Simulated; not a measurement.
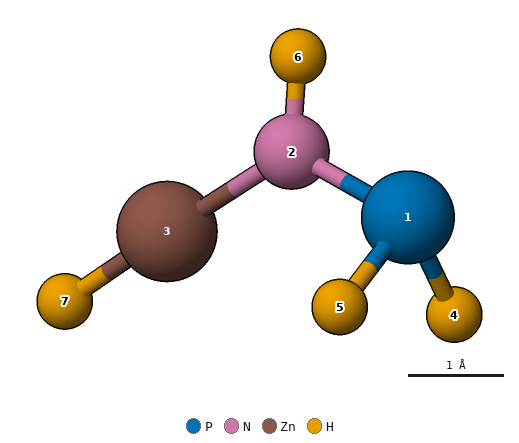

Fig. 1: The structure as given in the input (ball-and-stick view, seen at a tilt; atoms are numbered from 1 in the order of the input). Sticks mark near contacts.

**Run report: ZnPNH4, single-point calculation**

- system: ZnPNH4, multiplicity 5
- method: UKS r2SCAN50-d3bj/def2-mTZVPP

Some settings of this run were made unusual or wrong on purpose. The geometry comes from this level: PBE0-D4/def2-TZVP.

**Input file**
```yaml
crystal:
  periodic: [false, false, false]
  atoms:
    - {symbol: P, position_ang: [-1.389866, 0.674713, -0.150579]}
    - {symbol: N, position_ang: [-0.072085, 0.118973, 0.763674]}
    - {symbol: Zn, position_ang: [1.443200, -0.711077, 0.170859]}
    - {symbol: H, position_ang: [-1.652584, -0.438110, -1.006196]}
    - {symbol: H, position_ang: [-0.744811, 1.387171, -1.206981]}
    - {symbol: H, position_ang: [-0.212582, 0.300088, 1.744243]}
    - {symbol: H, position_ang: [2.690028, -1.399858, -0.360819]}
basis:
  gaussian: {orbitals: def2-mTZVPP}
magnetization: {spin_polarized: true, initial_magnetization: 4}
hamiltonian: {xc: {name: r2SCAN50}, dispersion: d3bj}
scf: {lower_state_search: full}
```

Machine: 2 threads of Arm Neoverse V1, 23 GiB of memory available, shared host.

Launched with:
```bash
dft run in.yaml --threads 2 --pin off --events-out ev --progress --plain --max-ram 4352MiB
```

**Output**
```
Warning: the engine holds no damping parameters fitted to this dispersion correction and functional, so the run takes those fitted to r2scan50 beside the three-body term, which d3bj leaves out (hamiltonian.dispersion, under Limitations)
Functional definition: r2SCAN50
  name "r2SCAN50"
  cite "Bursch, Neugebauer, Ehlert & Grimme, J. Chem. Phys. 156, 134105 (2022) doi:10.1063/5.0086040"
  cite "Furness, Kaplan, Ning, Perdew & Sun, J. Phys. Chem. Lett. 11, 8208 (2020) doi:10.1021/acs.jpclett.0c02405"
  cite "Furness, Kaplan, Ning, Perdew & Sun, J. Phys. Chem. Lett. 11, 9248 (2020) doi:10.1021/acs.jpclett.0c03077"
  parent r2scan
  parameter a = 0.5
  parameter k0 = 0.174
  parameter k1 = 0.065
  parameter a1 = 4.9479
  exchange = (1 - a)*r2scan_x(k0 = k0, k1 = k1, a1 = a1) + a*exact_x
  correlation = r2scan_c
1025 factors; integrals over basis functions are off by at most 1.2e-3 eV
mean field evaluation 1: about -59246.6369 eV, gradient 2.4e1 eV
mean field evaluation 2: about -59246.6696 eV, gradient 2.4e1 eV
mean field evaluation 4: about -59249.0636 eV, gradient 3.8e0 eV
mean field evaluation 8: about -59249.1907 eV, gradient 4.0e-1 eV
mean field evaluation 16: about -59249.1938 eV, gradient 1.4e-3 eV
mean field evaluation 32: about -59249.0357 eV, gradient 1.2e0 eV
mean field evaluation 64: about -59249.1919 eV, gradient 2.1e-1 eV
mean field evaluation 96: about -59248.2701 eV, gradient 4.7e-1 eV
mean field evaluation 128: about -59249.1938 eV, gradient 6.0e-4 eV
mean field evaluation 160: about -59248.3917 eV, gradient 2.3e-1 eV
mean field evaluation 192: about -59249.1938 eV, gradient 6.7e-5 eV
mean field -59249.19380614 eV, -2177.3677118298 hartree, gradient 4.9e-5 eV, S^2 6.015512; 8 other end points of the search recorded, 0 dependent functions left out
reference -59249.19381652 eV, -2177.3677122112 hartree; 30, 26 occupied and 74, 78 virtual orbitals, 1025 factors
Total energy: -59249.24377365 eV, -2177.3695481018 hartree
```

**Outcome**

```csv
quantity,value
outcome,converged
total energy,−59249.2438 eV
mean-field energy,−59249.1938 eV
dispersion energy,−0.0500 eV
⟨S²⟩,6.016
SCF solution under orbital rotations,stable
wall time,32 s (CPU time 63 s)
peak memory,0.42 GiB
```

**What went wrong**

The input was spoiled on purpose: spin. The program still converged, but the numbers can't be taken as results for the intended system. Warnings of the run: the dispersion correction has no parameters fitted for this combination and takes those fitted for R2SCAN50 with other terms.
